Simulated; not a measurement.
# Charge state 0 of N_C in C (Fd-3m), part 2 of 3

Aim: the structure, spin and electronic states of N_C in C (Fd-3m) with charge 0. The model is a cell of 216 host atoms with 1 C taken out and 1 N put in.

Plane-wave PAW DFT, PBEsol and HSE06; relaxation and single points of a defect supercell.

So far: Set-up; Relaxing the atoms, PBEsol.

## (3) Levels and charges at this geometry

Level of this step: plane-wave PAW DFT, PBEsol; single point of a supercell.

Defect states can disperse in a cell of this size, so the energy is taken again at a 2×2×2 shifted mesh, on the relaxed structure. This run also reports how far each state near the gap is spread, and the spin density at the nuclei.

The sampling is now a 2×2×2 shifted mesh.

The input, q0_M1.semi/input.yaml:

```yaml
crystal:
  checkpoint: "../q0_M1.relax.run"
  host: checkpoint
basis:
  ecutwfc: 420
  xc_grid: 2
hamiltonian:
  xc: pbesol
kpoints:
  mp_grid: { grid: [2, 2, 2], shift: [0.5, 0.5, 0.5] }
magnetization:
  spin_polarized: true
  initial_magnetization: 1
  spin_locking: { lock_magnetization: hard }
scf:
  occupations: { method: fixed }
  max_iter: 100
output:
  forces: true
  charged_corrections:
    epsilon: 5.87
    static_epsilon: 5.87
    defect_position: [0.416667, 0.416667, 0.416667]
  eigenvalues: true
  eigenstates: { localisation: true }
  populations: true
  efg: {}
  write_density: true
  write_potential: true
  volumetric_format: npy
checkpoint:
  read: "../q0_M1.relax.run"
  write: "../q0_M1.semi.run"
  compress: false
  write_wavefunctions: false
  write_every: 100000
```

The run is started by

```bash
dft run input.yaml --threads 10 --pin off --max-ram 65945MiB --backend cuda --events-out ev --progress --plain --runs-dir out
```

Numbers of over 12 decimals in the logs are rounded to 6 here.

The log of the run:

```text
[...]
crystal.checkpoint: the structure is that of <dir>, a `relax` run, at its step 7: its result, under pbesol at a charge of 0 e; 216 atoms read, 0 with a starting moment; crystal.structure_sha256 for this input is
[...]
GPU FFT provider: cuFFT
GPU libraries: cuBLAS 13.8.2, cuFFT 12.4.0, cuSOLVER 12.3.4
Crystal: 216 atoms, lattice volume = 1203.251 Å³
Basis set: ecut = 420 eV, 23583 PW (Γ), exchange–correlation on 144×144×144 points (8 copies of the dense FFT grid, shifted against one another)
Bands: 649, of which v1, the nominal top of the filled ones, is band 433 counted from 1 (432 counted from 0)
Symmetry: 1 space group operations
[...]
k-points: 4 of 8 (time reversal used)
[...]
Starting moments: Σ|m| = 1 μB on 216 of 216 sites; this step starts from the density that it was given
[...]
GPU buffer pool allocated for 373248 grid points (all kernels)
[...]
iter 1 solved again at ethr=1.63e-7 eV; its pass at ethr=3.10e-3 eV (dr2=1.41e-3 eV) is discarded
[...]
SCF iter   5: F=-53408.322448 eV  HF=-53408.322448 eV  |F-HF|=3.17e-8  |Δ(HF+E_count)|=   1.18e-7  Δρ=1.31e-6 (↑1.31e-6 ↓1.29e-6)  dr2=6.07e-8  dr2_m=7.13e-10  M=1.000 μB ∫|m|=1.118 μB  ethr=1.16e-11  ⟨swp⟩=22.9  Hψ=45928  notcnv=0
SCF 1 converged in 5 iterations: F = -53408.322448 eV  dr2 = 6.07e-8
[...]
SCF converged after 5 iterations
Magnetization: 1.0000 μB (433.0000 up, 432.0000 down)
Absolute magnetization: 1.1189 μB (∫|ρ↑−ρ↓|, with the PAW one-centre terms)
[...]
Per-site moments (μB) at R_I (Å): [(2.3387021105958027e-5, 0.632471), (3.562544285621895e-5, 0.633035), (-6.811122929493928e-6, 0.632630), [... 213 left out ...]
Free energy (F): -53408.322448 eV
[...]
Internal energy: -53408.322448 eV  (E = F + TS)
E sigma→0 (E₀):  -53408.322448 eV
Fermi energy:    16.188389 (↑ 16.188389, ↓ 13.330992) eV
[...]
--- Forces (eV/Å), atoms counted from 1 ---
  atom   1  C      0.00752827     0.00746037     0.00767982
  atom   2  C      0.00766916     0.00802136     0.00763119
  [... 13 atoms left out ...]
  atom  16  C     -0.01442226    -0.00998977    -0.00911691
  [... 22 atoms left out ...]
  atom  39  C     -0.01141489    -0.00680961    -0.00453487
  [... 38 atoms left out ...]
  atom  78  C     -0.01032354    -0.00862403    -0.01403837
  [... 26 atoms left out ...]
  atom 105  C      0.01920104     0.03362700     0.02048256
  atom 106  C      0.00530257    -0.00564432     0.01021355
  atom 107  C      0.03904895     0.05057222     0.04967250
  atom 108  C      0.01374885    -0.00499302     0.00543104
  atom 109  N     -0.03815622    -0.03053863    -0.03783782
  atom 110  C     -0.00610649    -0.00782154    -0.00884896
  [... 1 atom left out ...]
  atom 112  C     -0.00749320    -0.00824669    -0.00586384
  [... 104 atoms left out ...]
  max |Σ_I F_I| component: 3.10e-5 eV/Å
--- PAW observables at the nuclei: V_zz in 10²¹ V/m², potentials from the cell's mean, atoms counted from 1 ---
  [... 30 lines on atoms farther from the defect left out ...]
  atom  16  C  V_zz =    +0.347458   η = 0.4955   by run symmetry: allowed
            electrostatic potential = -419.210090 V   contact ρ = 859.137653 e/Å³   contact ρ_s (e/Å³): all electrons +0.011427, valence +0.011941
  [... 44 lines on atoms farther from the defect left out ...]
  atom  39  C  V_zz =    +0.347593   η = 0.4851   by run symmetry: allowed
[...]
atom  78  C  V_zz =    +0.348059   η = 0.4952   by run symmetry: allowed
[...]
atom 105  C  V_zz =    +2.270739   η = 0.0433   by run symmetry: allowed
[...]
atom 106  C  V_zz =    +2.255013   η = 0.0454   by run symmetry: allowed
[...]
atom 107  C  V_zz =    -1.405921   η = 0.0141   by run symmetry: allowed
[...]
atom 108  C  V_zz =    +2.253947   η = 0.0459   by run symmetry: allowed
[...]
atom 109  N  V_zz =   -10.455828   η = 0.0015   by run symmetry: allowed
[...]
atom 110  C  V_zz =    +0.347518   η = 0.4827   by run symmetry: allowed
[...]
atom 112  C  V_zz =    +0.347394   η = 0.4829   by run symmetry: allowed
[...]
--- Band table (eV; the first three rows and the last of 8) ---
[...]
[... further k-points left out ...]
--- Löwdin populations: 216 sites ---
  site symbol       q [e]    m [muB]
     0      C      3.9871     0.0000
     1      C      3.9869     0.0001
  [... 13 atoms left out ...]
    15      C      3.9888     0.0019
  [... 22 atoms left out ...]
    38      C      3.9889     0.0020
  [... 38 atoms left out ...]
    77      C      3.9888     0.0019
  [... 26 atoms left out ...]
   104      C      3.8988    -0.0042
   105      C      3.8988    -0.0042
   106      C      4.0640     0.5826
   107      C      3.8988    -0.0042
   108      N      5.0913     0.2038
   109      C      3.9888     0.0020
  [... 1 atom left out ...]
   111      C      3.9888     0.0020
  [... 104 atoms left out ...]
  spilling = 0.003272 (of n_electrons = 865.000000)
```

The job ended after 22 s (1 × NVIDIA H100 80GB HBM3 with 10 threads of AMD EPYC 7R13 (Zen 3), shared host; peak memory 4.4 GiB; 2.8 min of CPU time).

Under PBEsol at a 2×2×2 shifted mesh the largest force component on this structure is 0.05 eV/Å.

States next to the filling edge at the first k-point, on the run's own zero (eigenstates.tsv). The participation number counts the atoms that a state is spread over, of 216; bands count from 0.

```csv
spin,band,energy (eV),occupation,participation,largest share on,share
down,426,12.671,1.00,166.4,C191,0.01
down,427,12.682,1.00,184.4,C21,0.01
down,428,12.707,1.00,184.6,C157,0.01
down,429,12.806,1.00,122.5,N109,0.05
down,430,13.256,1.00,212.8,C96,0.01
down,431,13.329,1.00,172.5,N109,0.03
down,432,17.074,0.00,6.7,C107,0.35
down,433,18.094,0.00,183.7,N109,0.02
down,434,18.146,0.00,209.3,C105,0.01
down,435,18.168,0.00,202.8,C31,0.01
down,436,18.262,0.00,179.7,C53,0.01
up,427,12.679,1.00,185.4,C21,0.01
up,428,12.703,1.00,184.7,C157,0.01
up,429,12.762,1.00,155.0,N109,0.03
up,430,13.252,1.00,212.7,C96,0.01
up,431,13.302,1.00,199.8,N109,0.02
up,432,16.147,1.00,4.9,C107,0.40
up,433,18.076,0.00,171.3,N109,0.02
up,434,18.143,0.00,209.6,C105,0.01
up,435,18.160,0.00,203.9,C31,0.01
up,436,18.254,0.00,184.3,C129,0.01
up,437,18.281,0.00,194.8,C28,0.01
```

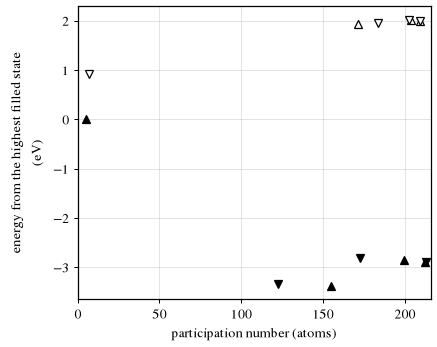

States next to the filling edge at the first k-point: energy against spread. Filled marks are occupied, open marks empty; triangles up and down are the spins.

Under PBEsol at the first k-point of a 2×2×2 shifted mesh, the highest filled state is spin up, spread over 5 of 216 atoms, and the lowest empty one, 0.93 eV above it, is spin down, spread over 7 of 216 atoms.

Löwdin populations of the atoms near the centre, and their excess over far atoms of the same element, which can also hold differences between inequivalent host sites (the log counts sites from 0):

```csv
atom,distance from the centre (Å),electrons,excess
N109,0.23,5.091,-
C106,1.53,3.899,-0.088
C105,1.54,3.899,-0.088
C108,1.54,3.899,-0.088
C107,1.78,4.064,0.077
C39,2.48,3.989,0.002
C110,2.48,3.989,0.002
C16,2.48,3.989,0.002
```

The largest moments in the atoms' spheres: C107 0.27, N109 0.14, C154 0.01, C92 0.01, C185 0.01, C111 -0.01 μB.

Isotropic hyperfine couplings from the contact spin densities (Fermi contact term with core polarisation, no dipolar part), the largest:

```csv
atom,isotope,distance from the centre (Å),contact spin density (e/Å³),A (MHz)
C107,13C,1.78,0.928,154.6
N109,14N,0.23,1.75,83.6
C154,13C,3.90,0.188,31.4
C92,13C,3.90,0.188,31.3
C185,13C,3.89,0.185,30.8
C88,13C,2.53,-0.102,-17.0
C86,13C,2.53,-0.102,-17.0
C111,13C,2.53,-0.101,-16.9
C157,13C,5.03,0.0767,12.8
C93,13C,5.03,0.0767,12.8
```

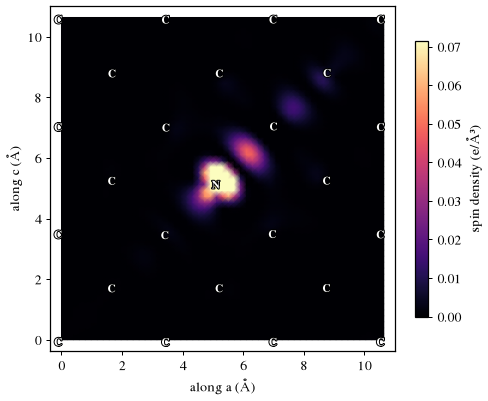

Spin density in the ac plane at fractional y = 0.417, through the centre, with atoms of C and N within 0.45 Å of it.

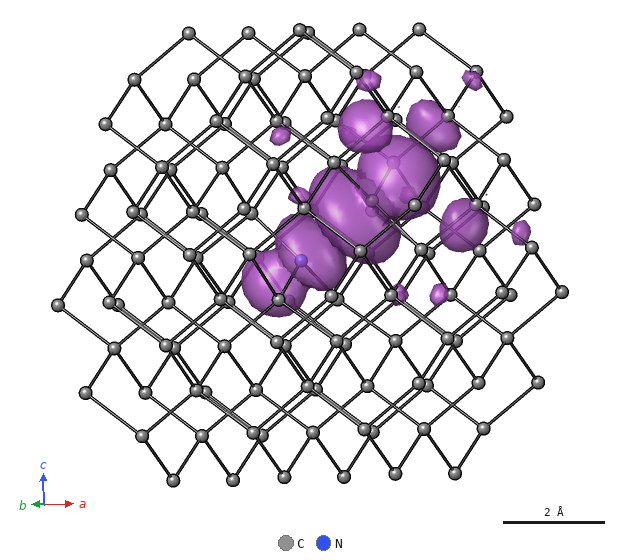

Surface of spin density = 0.013 e/Å³, which holds about 70 % of the integral of its size. Atoms within 5.5 Å of the centre are drawn.

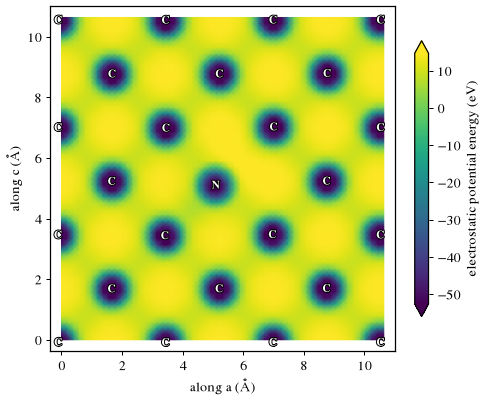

Electrostatic potential energy in the ac plane at fractional y = 0.417, through the centre, with atoms of C and N within 0.45 Å of it. With pseudopotentials it is smooth inside the atoms' cores, unlike the true potential.

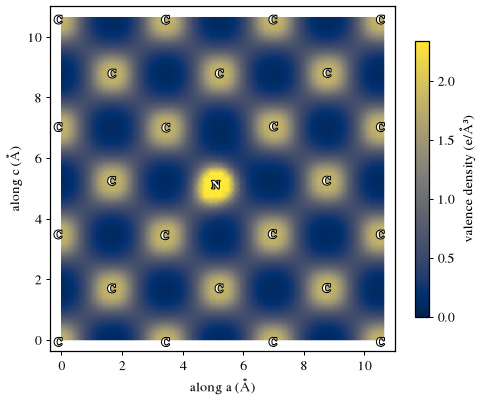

Valence density in the ac plane at fractional y = 0.417, through the centre, with atoms of C and N within 0.45 Å of it. It is the smooth field of the valence electrons, not physical close to the nuclei.

## (4) Relaxing the atoms, HSE06

A change of functional changes the forces, most of all where a carrier localises, so the structure is relaxed again under HSE06.

The sampling is now the zone centre alone.

The input, q0_M1.hrelax/input.yaml:

```yaml
crystal:
  checkpoint: "../q0_M1.relax.run"
  host: checkpoint
basis:
  ecutwfc: 420
  xc_grid: 2
hamiltonian:
  xc: hse06
kpoints:
  mp_grid: { grid: [1, 1, 1] }
magnetization:
  spin_polarized: true
  initial_magnetization: 1
  spin_locking: { lock_magnetization: hard }
scf:
  occupations: { method: fixed }
  max_iter: 100
output:
  forces: true
  charged_corrections:
    epsilon: 5.87
    static_epsilon: 5.87
    defect_position: [0.416667, 0.416667, 0.416667]
relax:
  f_tol: 0.02
  max_steps: 40
  escape_saddle: false
checkpoint:
  read: "../q0_M1.relax.run"
  write: "../q0_M1.hrelax.run"
  compress: false
  write_wavefunctions: true
  write_every: 100000
```

The log of the run:

```text
[...]
Warning: checkpoint.read: hamiltonian.xc differs: saved pbesol, current hse06; the SCF iterates under this deck's functional from the saved state
[...]
exact exchange: scf.exx.singularity resolves to wigner_seitz, which cuts the screened interaction at the faces of the exchange supercell's Wigner-Seitz cell, so that each pair interacts once, at the shortest of its separations (the periodic images that this [...]
[...]
davidson cushion auto → on  (no smearing: the cushion is to keep the highest requested band from converging to the state above it; pin scf.eigensolver.cushion to override)
[...]
GPU FFT provider: cuFFT
GPU libraries: cuBLAS 13.8.2, cuFFT 12.4.0, cuSOLVER 12.3.4
Crystal: 216 atoms, lattice volume = 1203.251 Å³
Basis set: ecut = 420 eV, 23583 PW (Γ), exchange–correlation on 144×144×144 points (8 copies of the dense FFT grid, shifted against one another)
[...]
--- Relaxed structure (3 steps of the walk, 3 accepted, 0 SCFs on fresh bases) ---
  F+E_penalty+E_count = -54318.26752637 eV   max|allowed force component| = 1.424e-2 eV/Å
  atoms:
    - { symbol: C, position: [5.186997148756562e-5, 0.000124, -0.000310] }
    - { symbol: C, position: [-1.1052490667512158e-5, 0.166855, 0.166393] }
    [... 13 atoms left out ...]
    - { symbol: C, position: [0.251198, 0.251927, 0.416677] }
    [... 22 atoms left out ...]
    - { symbol: C, position: [0.251195, 0.416358, 0.581110] }
    [... 38 atoms left out ...]
    - { symbol: C, position: [0.417039, 0.251926, 0.250835] }
    [... 26 atoms left out ...]
    - { symbol: C, position: [0.331443, 0.337815, 0.331080] }
    - { symbol: C, position: [0.331448, 0.501953, 0.495208] }
    - { symbol: C, position: [0.513905, 0.319485, 0.513543] }
    - { symbol: C, position: [0.495570, 0.501953, 0.331085] }
    - { symbol: N, position: [0.404172, 0.429244, 0.403809] }
    - { symbol: C, position: [0.417037, 0.582204, 0.581112] }
    [... 1 atom left out ...]
    - { symbol: C, position: [0.581474, 0.582204, 0.416676] }
    [... 104 atoms left out ...]
[key lines of the parts left out:]
Magnetization: 1.0000 μB (433.0000 up, 432.0000 down)
Free energy (F): -54318.267526 eV
Fermi energy:    15.291182 (↑ 15.291182, ↓ 13.073817) eV
```

The job ended after 31 s (1 × NVIDIA H100 80GB HBM3 with 10 threads; peak memory 3.2 GiB).

Relaxation path:

```csv
step,energy less that of the first step (eV),largest force component (eV/Å)
1,0.0000,0.2058
2,-0.0037,0.0698
3,-0.0042,0.0142
```

The atoms that moved most (Å):

```csv
atom,dx,dy,dz,length
C107,0.008,-0.006,0.009,0.013
N109,-0.005,0.003,-0.005,0.008
```

The largest force component ends at 0.0142 eV/Å, within the tolerance of 0.02 eV/Å. The energy fell by 0.00 eV.

Neighbours of N109 at the end:

```csv
atom,distance (Å)
C108,1.463
C106,1.463
C105,1.464
C107,2.022
C102,2.357
C40,2.357
C31,2.357
C112,2.494
C110,2.494
C103,2.494
C39,2.494
C78,2.495
C16,2.495
```

## (5) Levels and charges at this geometry

This run also reports how far each state near the gap is spread, and the spin density at the nuclei.

The input, q0_M1.hyb/input.yaml:

```yaml
crystal:
  checkpoint: "../q0_M1.hrelax.run"
  host: checkpoint
basis:
  ecutwfc: 420
  xc_grid: 2
hamiltonian:
  xc: hse06
kpoints:
  mp_grid: { grid: [1, 1, 1] }
magnetization:
  spin_polarized: true
  initial_magnetization: 1
  spin_locking: { lock_magnetization: hard }
scf:
  occupations: { method: fixed }
  max_iter: 100
output:
  forces: true
  charged_corrections:
    epsilon: 5.87
    static_epsilon: 5.87
    defect_position: [0.416667, 0.416667, 0.416667]
  eigenvalues: true
  eigenstates: { localisation: true }
  populations: true
  efg: {}
  write_density: true
  write_potential: true
  volumetric_format: npy
checkpoint:
  read: "../q0_M1.hrelax.run"
  write: "../q0_M1.hyb.run"
  compress: false
  write_wavefunctions: false
  write_every: 100000
```

The log of the run:

```text
[...]
Warning: the atoms were moved onto the symmetric positions of the space group found under crystal.symmetry.tolerance 1.0e-5 (fractional; [...]
Warning: at least one further symmetry operation maps every atom of the structure, as the run holds it, onto an atom to within 2.61e-5 (fractional), and is not used: no operation is sought that the atoms, as the run holds them, miss by more than 2.00e-5, [...]
[...]
GPU FFT provider: cuFFT
GPU libraries: cuBLAS 13.8.2, cuFFT 12.4.0, cuSOLVER 12.3.4
Crystal: 216 atoms, lattice volume = 1203.251 Å³
Basis set: ecut = 420 eV, 23583 PW (Γ), exchange–correlation on 144×144×144 points (8 copies of the dense FFT grid, shifted against one another)
Bands: 649, of which v1, the nominal top of the filled ones, is band 433 counted from 1 (432 counted from 0)
Symmetry: 2 space group operations
[...]
k-points: 1
[...]
atom 110  C  V_zz =    +0.341908   η = 0.5245   by run symmetry: allowed
[...]
atom 112  C  V_zz =    +0.341908   η = 0.5245   by run symmetry: allowed
[...]
--- Band table (eV) ---
[...]
--- Löwdin populations: 216 sites ---
  site symbol       q [e]    m [muB]
     0      C      3.9857     0.0000
     1      C      3.9855     0.0001
  [... 13 atoms left out ...]
    15      C      3.9874     0.0014
  [... 22 atoms left out ...]
    38      C      3.9874     0.0014
  [... 38 atoms left out ...]
    77      C      3.9874     0.0014
  [... 26 atoms left out ...]
   104      C      3.8890    -0.0063
   105      C      3.8890    -0.0063
   106      C      4.0548     0.6665
   107      C      3.8890    -0.0063
   108      N      5.1324     0.1872
   109      C      3.9874     0.0014
  [... 1 atom left out ...]
   111      C      3.9874     0.0014
  [... 104 atoms left out ...]
  spilling = 0.003619 (of n_electrons = 865.000000)
[key lines of the parts left out:]
Magnetization: 1.0000 μB (433.0000 up, 432.0000 down)
Free energy (F): -54318.267526 eV
Fermi energy:    15.291185 (↑ 15.291185, ↓ 13.073815) eV
```

The job ended after 32 s (1 × NVIDIA H100 80GB HBM3 with 10 threads; peak memory 3.1 GiB).

Under HSE06 at the zone centre alone, the highest filled state is spin up, spread over 5 of 216 atoms, and the lowest empty one, 2.40 eV above it, is spin down, spread over 11 of 216 atoms.

The largest moments in the atoms' spheres: C107 0.31, N109 0.14, C92 0.02, C154 0.02, C185 0.02, C88 -0.01 μB.

Contact couplings A = (2/3) μ0 ge μB gN μN ρs / (2S h), for each element's most abundant magnetic isotope:

```csv
atom,isotope,distance from the centre (Å),contact spin density (e/Å³),A (MHz)
C107,13C,1.79,1.20,199.9
N109,14N,0.23,1.77,84.7
C92,13C,3.90,0.218,36.3
C154,13C,3.90,0.218,36.3
C185,13C,3.90,0.218,36.3
```

(Part 2 of 3 ends here.)

[Logs are printed without paths, hosts, clocks, repeated set-up lines and the standing remarks that a program may print on its own settings, such as how far it seeks lower states.]

[Hosts, paths, dates, database ids (printed as entryN), source tags and the programs' standing remarks are cut or masked in the printed files.]

[A defect's name tells the site on which it was built; relaxed atoms can leave that site.]

[For some hosts the program warned that the k-mesh of the response run may be too coarse for force constants and the static dielectric constant; such warnings are not shown here.]
